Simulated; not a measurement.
# The valence band of GdTiSi as photoemission sees it, part 4 of 5

Aim: the valence spectrum of GdTiSi from He I to hard X-rays, and which orbitals make each feature.

DFT, PBEsol, plane-wave PAW, default files, scalar-relativistic (the session's first sound run).

So far. Step 2 (The base run): At the Fermi level the DOS is 4.63 states/eV a cell, and on the broadened curves Ti 3d holds 52 % of the total there.

### Step 6. With LDA

This step: DFT, LDA, plane-wave PAW, default files, scalar-relativistic.

The run is repeated with LDA on the same cell, to see how much the levels hang on the functional.

The input, input.yaml:

```yaml
crystal:
  lattice:
    - [4.046, 0.0, 0.0]
    - [0.0, 4.046, 0.0]
    - [0.0, 0.0, 7.64]
  atoms:
    - { symbol: Gd, position: [0.0, 0.5, 0.349], spin: 7.0 }
    - { symbol: Gd, position: [0.5, 0.0, 0.651], spin: 7.0 }
    - { symbol: Ti, position: [0.5, 0.5, 0.0], spin: 1.0 }
    - { symbol: Ti, position: [0.0, 0.0, 0.0], spin: 1.0 }
    - { symbol: Si, position: [0.0, 0.5, 0.756] }
    - { symbol: Si, position: [0.5, 0.0, 0.244] }
magnetization:
  spin_polarized: true
kpoints:
  mp_grid: { grid: [8, 8, 6] }
  band_path:
    path:
      - [[0.0, 0.0, 0.0], [0.0, 0.5, 0.0], [0.5, 0.5, 0.0], [0.0, 0.0, 0.0], [0.0, 0.0, 0.5], [0.0, 0.5, 0.5], [0.5, 0.5, 0.5], [0.0, 0.0, 0.5]]
      - [[0.0, 0.5, 0.0], [0.0, 0.5, 0.5]]
      - [[0.5, 0.5, 0.0], [0.5, 0.5, 0.5]]
    npoints: 10
scf:
  occupations: { method: fermi_dirac, width: 0.05 }
  n_extra_bands: 16
hamiltonian:
  xc: lda
  pseudopotentials: { kind: paw }
output:
  forces: true
  stress: true
  dos:
    projected: true
    de: 0.05
    e_range: [-30, 12]
    nscf_kmesh: { grid: [14, 14, 8] }
  fatbands: true
```

Run with:

```
> dft run input.yaml --threads 4 --pin off --max-ram 8192MiB --backend cpu --events-out ev --progress --plain --runs-dir out
```

Numbers of over 12 decimals in the logs are rounded to 6 here.

What it wrote:

```text
[...]
Crystal: 6 atoms, lattice volume = 125.068 Å³
Basis set: ecut = 420 eV, 2457 PW (Γ)
Bands: 50, of which v1, the nominal top of the filled ones, is band 34 counted from 1 (33 counted from 0)
Symmetry: 16 space group operations
[...]
k-points: 60 of 384
[...]
Starting moments: Σ|m| = 16 μB on 4 of 6 sites
[...]
SCF iter   1: F=—  HF=-24376.256521 eV  |F-HF|=—  |Δ(HF+E_count)|=         —  Δρ=3.80e-2 (↑3.80e-2 ↓3.27e-2)  dr2=6.10e0  dr2_m=8.87e-1  M=14.328 μB ∫|m|=14.457 μB  β_m=0.30  ethr=3.10e-3  ⟨swp⟩=6.6  Hψ=25382  notcnv=0
[...]
SCF iter  12: F=-24375.419610 eV  HF=-24375.419610 eV  |F-HF|=2.87e-8  |Δ(HF+E_count)|=   2.88e-9  Δρ=1.23e-6 (↑1.23e-6 ↓1.18e-6)  dr2=3.00e-8  dr2_m=1.64e-10  M=14.096 μB ∫|m|=15.522 μB  ethr=5.74e-11  ⟨swp⟩=11.1  Hψ=24712  notcnv=0
SCF 1 converged in 12 iterations: F = -24375.419610 eV  dr2 = 3.00e-8
[...]
SCF converged after 12 iterations
Magnetization: 14.0961 μB (41.0480 up, 26.9520 down)
Absolute magnetization: 15.5221 μB (∫|ρ↑−ρ↓|, with the PAW one-centre terms)
[...]
Per-site moments (μB) at R_I (Å): [(7.066930, 1.225658), (7.066930, 1.225658), (-0.267147, 1.134759), (-0.267147, 1.134759), (-0.022850, 1.134759), (-0.022850, 1.134759)]
Free energy (F): -24375.419610 eV
[...]
Internal energy: -24375.368050 eV  (E = F + TS)
E sigma→0 (E₀):  -24375.393830 eV
Entropy (-TS):   -0.051560 eV (-8.593 meV/atom)
Fermi energy:    11.883155 eV
[...]
--- Forces (eV/Å), atoms counted from 1 ---
  atom   1  Gd     0.00000000     0.00000000    -0.27708534
  atom   2  Gd     0.00000000     0.00000000     0.27708534
  atom   3  Ti     0.00000000     0.00000000    -0.00000000
  atom   4  Ti     0.00000000     0.00000000    -0.00000000
  atom   5  Si     0.00000000     0.00000000     0.72640835
  atom   6  Si     0.00000000     0.00000000    -0.72640835
  max |Σ_I F_I| component: 1.11e-16 eV/Å
--- Stress (GPa, compression-positive) ---
       -6.220293       0.000000       0.000000
        0.000000      -6.220293       0.000000
        0.000000       0.000000      -6.385512
  P = ⅓ Tr σ = -6.2754 GPa (-62.754 kbar)
--- Band table (eV; the first three rows and the last of 120) ---
  k-point 0 ↑: bands = [... 30 lower, 7.8649, 7.8770, 7.9831, 9.6398, 10.4103, 10.4103, 10.5522, 10.9211, ... 12 higher]
  k-point 1 ↑: bands = [... 30 lower, 7.8655, 7.8763, 7.9777, 9.4556, 10.4318, 10.4318, 10.6192, 11.0544, ... 12 higher]
  k-point 2 ↑: bands = [... 30 lower, 7.8670, 7.8749, 8.0257, 9.0945, 10.4788, 10.4788, 10.7995, 11.3521, ... 12 higher]
  k-point 59 ↓: bands = [... 30 lower, 12.7233, 12.7233, 12.8115, 12.8115, 12.8362, 12.8362, 12.8515, 12.8515, ... 12 higher]
```

Run time: 48 s. Hardware: 4 threads of Arm Neoverse V2, shared host; peak memory 1.2 GiB.

This step gave:

| Item | Value |
| --- | --- |
| free energy | -24375.4196 eV |
| energy at zero smearing | -24375.3938 eV |
| smearing term TS | 0.05156 eV |
| Fermi energy | 11.88 eV |
| magnetization | 14.10 μB |
| absolute magnetization | 15.52 μB |
| site moments | 7.067, 7.067, -0.2671, -0.2671, -0.02285, -0.02285 μB |
| pressure | -6.275 GPa |
| share of occupied states in no projected shell | 0.0064 of the occupied states in the window |
| DOS at the Fermi level | 5.848 states/eV/cell |

The electronic bands at the labelled points (eV, zero at the Fermi level; # counts the bands kept):

```
    point  up #24  up #25  up #26  up #27  down #10  down #11  down #12  down #13
        Γ   -0.04    0.16    0.16    0.60     -0.13     -0.03     -0.03      0.64
        X   -0.49    0.23    0.23    0.57     -0.44      0.38      0.38      0.39
        M   -0.33   -0.32   -0.32    0.18     -0.25     -0.21     -0.21      0.67
        Γ   -0.04    0.16    0.16    0.60     -0.13     -0.03     -0.03      0.64
        Z   -0.30   -0.10   -0.10    0.23     -0.26     -0.26     -0.05     -0.03
        R   -0.49    0.53    0.53    1.00     -0.25      0.40      0.40      0.59
        A   -0.56   -0.23   -0.23    0.04     -0.52     -0.24     -0.24      0.63
        Z   -0.30   -0.10   -0.10    0.23     -0.26     -0.26     -0.05     -0.03
jump to X   -0.49    0.23    0.23    0.57     -0.44      0.38      0.38      0.39
        R   -0.49    0.53    0.53    1.00     -0.25      0.40      0.40      0.59
jump to M   -0.33   -0.32   -0.32    0.18     -0.25     -0.21     -0.21      0.67
        A   -0.56   -0.23   -0.23    0.04     -0.52     -0.24     -0.24      0.63
```

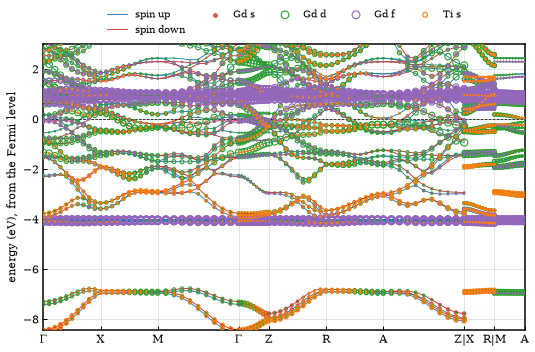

Electronic bands along the path; the two colours are the two spins; dots are coloured as in the legend, and their area grows with the weight.

The two runs compared:

```
                               quantity  this run  base run  difference
DOS at the Fermi level (states/eV/cell)    5.8481    4.6255        1.22
```

Of the bands kept, 7 cross the Fermi level on this path, both spins counted.

### Step 7. With r²SCAN

This step: DFT, r2SCAN, plane-wave PAW, default files, scalar-relativistic.

The run is repeated with r²SCAN on the same cell, to see how much the levels hang on the functional.

input.yaml: that of step 6 with these lines changed.

```diff
@@ -26,3 +26,3 @@
 hamiltonian:
-  xc: lda
+  xc: r2scan
   pseudopotentials: { kind: paw }
```

What it wrote:

```text
[...]
Crystal: 6 atoms, lattice volume = 125.068 Å³
Basis set: ecut = 500 eV, 3195 PW (Γ), exchange–correlation on 120×120×240 points (64 copies of the dense FFT grid, shifted against one another)
Bands: 50, of which v1, the nominal top of the filled ones, is band 34 counted from 1 (33 counted from 0)
Symmetry: 16 space group operations
[...]
k-points: 60 of 384
[...]
Starting moments: Σ|m| = 16 μB on 4 of 6 sites
[...]
SCF iter   1: F=—  HF=-24982.358855 eV  |F-HF|=—  |Δ(HF+E_count)|=         —  Δρ=4.17e-2 (↑2.92e-2 ↓4.17e-2)  dr2=6.49e0  dr2_τ=4.43e-2  dr2_m=7.14e-1  M=15.814 μB ∫|m|=15.994 μB  β_m=1.00  ethr=3.10e-3  ⟨swp⟩=6.9  Hψ=26172  notcnv=0
[...]
SCF iter  26: F=-24983.575834 eV  HF=-24983.575834 eV  |F-HF|=1.02e-8  |Δ(HF+E_count)|=   1.28e-8  Δρ=1.72e-6 (↑1.72e-6 ↓1.39e-6)  dr2=7.27e-9  dr2_τ=6.71e-11  dr2_m=1.06e-9  M=13.290 μB ∫|m|=17.479 μB  ethr=6.02e-11  ⟨swp⟩=11.5  Hψ=26437  notcnv=0
SCF 1 converged in 26 iterations: F = -24983.575834 eV  dr2 = 7.27e-9
[...]
this state was not tested for a lower state beside it, because the mixer in use, unlike msr1, does not test its closes by its own steps (another_mixer; see scf.mixing.algorithm and scf.lower_state_search)
[...]
SCF converged after 26 iterations
Magnetization: 13.2896 μB (40.6448 up, 27.3552 down)
Absolute magnetization: 17.4799 μB (∫|ρ↑−ρ↓|, with the PAW one-centre terms)
[...]
Per-site moments (μB) at R_I (Å): [(7.222117, 1.225658), (7.222117, 1.225658), (-0.781224, 1.134759), (-0.781224, 1.134759), (-0.038327, 1.134759), (-0.038327, 1.134759)]
Free energy (F): -24983.575834 eV
[...]
Internal energy: -24983.553391 eV  (E = F + TS)
E sigma→0 (E₀):  -24983.564613 eV
Entropy (-TS):   -0.022442 eV (-3.740 meV/atom)
Fermi energy:    12.201676 eV
[...]
--- Forces (eV/Å), atoms counted from 1 ---
  atom   1  Gd     0.00000000     0.00000000     0.17958446
  atom   2  Gd     0.00000000     0.00000000    -0.17958446
  atom   3  Ti     0.00000000     0.00000000     0.00000000
  atom   4  Ti     0.00000000     0.00000000     0.00000000
  atom   5  Si     0.00000000     0.00000000     0.72765082
  atom   6  Si     0.00000000     0.00000000    -0.72765082
  max |Σ_I F_I| component: 1.11e-16 eV/Å
--- Stress (GPa, compression-positive) ---
       -0.310583       0.000000       0.000000
        0.000000      -0.310583       0.000000
        0.000000       0.000000       1.798405
  P = ⅓ Tr σ = 0.3924 GPa (3.924 kbar)
--- Band table (eV; the first three rows and the last of 120) ---
  k-point 0 ↑: bands = [... 30 lower, 7.3764, 7.3842, 7.9953, 9.7963, 10.6785, 10.6785, 10.6882, 11.0498, ... 12 higher]
  k-point 1 ↑: bands = [... 30 lower, 7.3770, 7.3838, 8.0220, 9.5929, 10.7063, 10.7063, 10.7456, 11.1644, ... 12 higher]
  k-point 2 ↑: bands = [... 30 lower, 7.3782, 7.3829, 8.1354, 9.1706, 10.7687, 10.7687, 10.8876, 11.4585, ... 12 higher]
  k-point 59 ↓: bands = [... 30 lower, 14.0361, 14.0361, 14.2418, 14.2418, 14.4091, 14.4091, 14.4592, 14.4592, ... 12 higher]
```

The job ended after 1.8 min (4 threads; peak memory 1.6 GiB; 6.9 min of CPU time).

Numbers from this step:

* free energy: -24983.5758 eV
* energy at zero smearing: -24983.5646 eV
* smearing term TS: 0.02244 eV
* Fermi energy: 12.20 eV
* magnetization: 13.29 μB
* absolute magnetization: 17.48 μB
* site moments: 7.222, 7.222, -0.7812, -0.7812, -0.03833, -0.03833 μB
* pressure: 0.3924 GPa
* share of occupied states in no projected shell: 0.0078 of the occupied states in the window
* DOS at the Fermi level: 2.840 states/eV/cell

Electronic bands along the path, in eV, zero at the Fermi level; # counts the bands kept:

```
    point  up #23  up #24  up #25  up #26  down #10  down #11  down #12  down #13
        Γ    0.07    0.07    0.28    0.38     -0.19     -0.11     -0.11      1.18
        X   -0.47   -0.47    0.32    0.32     -0.54     -0.09     -0.09      0.62
        M   -0.74   -0.74   -0.51   -0.51     -0.71     -0.50     -0.50      1.18
        Γ    0.07    0.07    0.28    0.38     -0.19     -0.11     -0.11      1.18
        Z   -0.22   -0.22   -0.14    0.43     -0.28     -0.22      0.00      0.09
        R   -0.66   -0.66    0.79    0.79     -0.30      0.02      0.02      0.98
        A   -0.62   -0.62   -0.59   -0.59     -0.76     -0.62     -0.62      1.18
        Z   -0.22   -0.22   -0.14    0.43     -0.28     -0.22      0.00      0.09
jump to X   -0.47   -0.47    0.32    0.32     -0.54     -0.09     -0.09      0.62
        R   -0.66   -0.66    0.79    0.79     -0.30      0.02      0.02      0.98
jump to M   -0.74   -0.74   -0.51   -0.51     -0.71     -0.50     -0.50      1.18
        A   -0.62   -0.62   -0.59   -0.59     -0.76     -0.62     -0.62      1.18
```

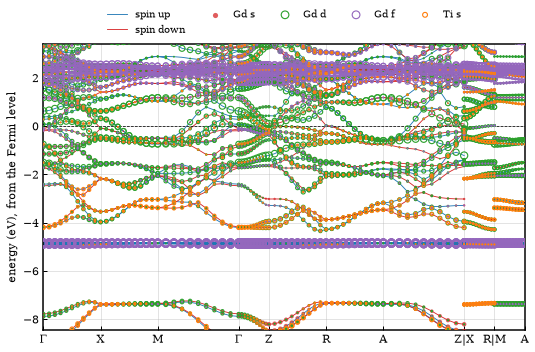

Electronic bands along the path; the two colours are the two spins; dots are coloured as in the legend, and their area grows with the weight.

Maxima picked by a test of local sharpness, so broad peaks and shoulders can be missing; peaks within 0.45 eV of a curve's cut are left out. Valence peaks, by row:

```
photon energy (eV)  binding energy (eV)  height (% of the maximum within 13 eV)  main shell  its share (%)
              21.2                  7.4                                   11.95       Gd 5d          69.52
              21.2                 4.85                                   9.613       Gd 4f          86.38
              21.2                 3.45                                   15.97       Gd 5d          58.87
              21.2                  1.7                                   53.16       Gd 5d          48.54
              21.2                 0.55                                     100       Ti 3d          50.93
              40.8                 23.2                                   25.12       Gd 5p          99.22
              40.8                20.45                                   27.38       Gd 5p          98.97
              40.8                  7.4                                   10.66       Ti 3d          37.86
              40.8                 4.85                                    63.4       Gd 4f          98.15
              40.8                 3.45                                   15.13       Ti 3d          55.58
              40.8                  1.7                                   54.17       Ti 3d          71.76
              40.8                 0.55                                     100       Ti 3d          80.45
               150                 4.85                                     100       Gd 4f          99.93
               150                 0.55                                   5.021       Ti 3d          84.17
              1487                 23.2                                   8.054       Gd 5p          99.58
              1487                20.45                                    8.77       Gd 5p          99.45
              1487                 4.85                                     100       Gd 4f          99.86
              1487                 0.55                                   4.802       Gd 5d          69.72
              5950                 23.2                                   107.1       Gd 5p          99.86
              5950                20.45                                   116.5       Gd 5p          99.81
              5950                  7.4                                   14.31       Si 3s          64.06
              5950                 4.85                                     100       Gd 4f          99.05
              5950                  3.6                                   8.805       Gd 5d          38.44
              5950                  1.7                                   12.17       Gd 5d          75.49
              5950                  0.6                                   20.85       Gd 5d          83.46
```

Spectra as before, but with a recipe of its own (widths, and in some runs the light), which changes peak heights and what is resolved: Gaussian 0.2 eV, Lorentzian 0.05 eV plus 0.05 times the binding energy, unpolarised light, analyser at 45°, Fermi edge at 20 K; some photon energies differ too.

The two runs compared:

```
                               quantity  this run  base run  difference
DOS at the Fermi level (states/eV/cell)    2.8401    4.6255       -1.79
```

### Step 8. Another try

In this try the input is made faulty on purpose, to show what that does.

This step: DFT, PBEsol, plane-wave PAW, default files, scalar-relativistic; changed: basis.ENCUT = 0.3, scf.max_iter = 100.

input.yaml, the sections that differ from step 7:

```yaml
kpoints:
  mp_grid: { grid: [8, 8, 6] }
scf:
  occupations: { method: fermi_dirac, width: 0.05 }
  n_extra_bands: 16
  max_iter: 100
hamiltonian:
  xc: pbesol
  pseudopotentials: { kind: paw }
output:
  forces: true
  stress: true
  dos:
    projected: true
    de: 0.05
    e_range: [-30, 12]
    nscf_kmesh: { grid: [14, 14, 8] }
basis:
  ENCUT: 0.3
# crystal, magnetization: as in step 7
```

What it wrote:

```text
Error: YAML parse error: error: line 33 column 3: unknown field `ENCUT`, expected one of ecutwfc, ecutrho_ratio, smooth_cutoff_half_width, xc_grid, low_memory, fft_grid_basis, precision, gaussian, splines
  --> <input>:33:3
   |
31 |     nscf_kmesh: { grid: [14, 14, 8] }
32 | basis:
33 |   ENCUT: 0.3
   |   ^ unknown field `ENCUT`, expected one of ecutwfc, ecutrho_ratio, smooth_cutoff_half_width, xc_grid, low_memory, fft_grid_basis, precision, gaussian, splines
```

Run time: 0.02 s. Hardware: 4 threads; peak memory 0.028 GiB.

The program refused the input before any cycle.

The program's message: “Error: YAML parse error: error: line 33 column 3: unknown field `ENCUT`, expected one of ecutwfc, ecutrho_ratio, smooth_cutoff_half_width, xc_grid, low_memory, fft_grid_basis, precision, gaussian, spl …”

The change that led to it: basis.ENCUT = 0.3.

[end of part 4 of 5]

[Logs are printed without paths, hosts, clocks, repeated set-up lines and the standing remarks that a program may print on its own settings, such as how far it seeks lower states.]

[Hosts, paths, dates, database ids (printed as entryN), source tags and the programs' standing remarks are cut or masked in the printed files.]

[Maps of the electrostatic potential energy from the program leave out the sawtooth potential of an applied field or a dipole correction, so their vacuum need not be flat; work functions include it.]

[Peak lists hold at most the 14 tallest peaks of each spectrum; further lines can be left out.]
